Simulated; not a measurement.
# MoP₂: crystal structure

MoP₂, orthorhombic, space group Cmc2₁ (No. 36); a = 3.161 Å, b = 11.228 Å and c = 5.006 Å. The picture shows the structure after relaxing cell and atoms with PBE.

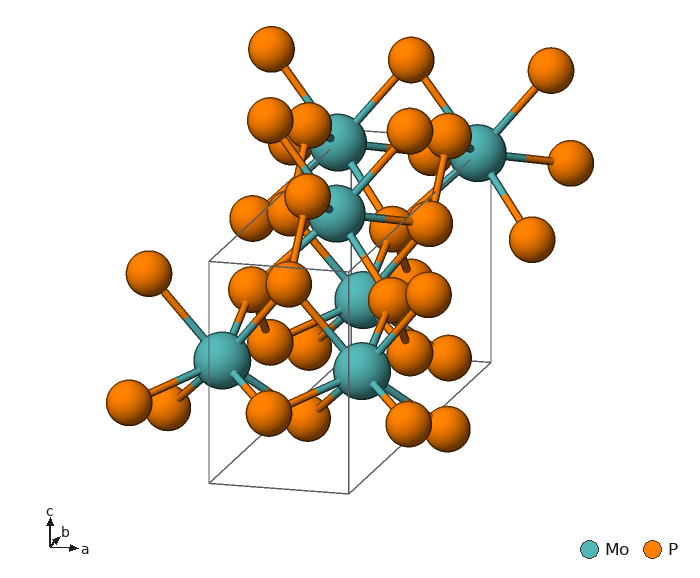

Thin lines mark the conventional cell. Atoms beyond the cell are drawn where they complete the neighbours of those inside.

Each Mo has seven P neighbours, 2.49–2.50 Å away. Taken together, the bonds run through the whole crystal in three dimensions.

With 4 formula units in a cell of 177.7 Å³ the density is 5.90 g/cm³.

Run time: 3 min on 1 thread of Intel Xeon Platinum 8488C (Sapphire Rapids), shared host (cell relaxation, PBE, MoP2, 6 atoms, k-mesh 13×13×8, cutoff 420 eV).
